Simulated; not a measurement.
# Magnetic order in a calculation of VPt₃

VPt₃ (space group I4/mmm, No. 139). Collinear spins, PBEsol. Red arrows stand for moments up, blue ones for moments down; the arrows' direction in space is only a way to draw them. Other atoms are drawn small. Thin lines mark a cell that repeats in the calculation.

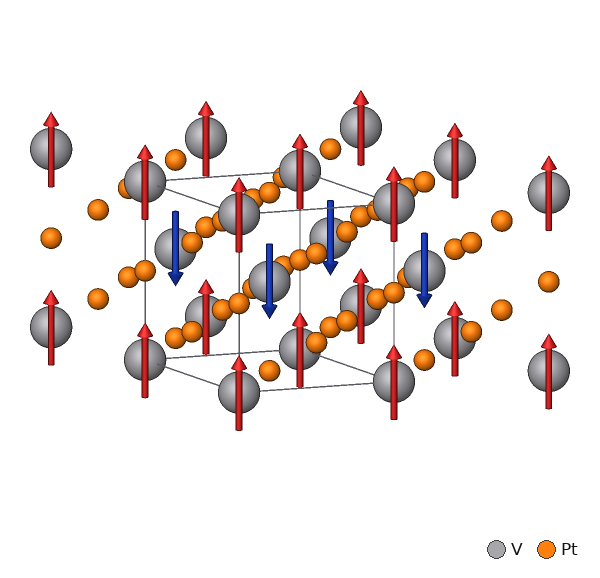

The V atoms carry 0.58 μB each, as the program attributes them to the atoms. Counted once each, as many moments point up as down, so the order is antiferromagnetic; the picture shows some atoms more than once. Seen from any one V atom, all four V at 3.86 Å are antiparallel; of the 8 V at 4.77 Å, 4 are parallel and 4 antiparallel; all four V at 5.46 Å are parallel. Whether this order is the lowest in energy takes runs of other orders to tell.

Cost of the run (SCF, PBEsol, spin-polarised, VPt3, 8 atoms, k-mesh 12×12×6, cutoff 420 eV): 2.2 min of wall time on 2 threads of Arm Neoverse V2, shared host.
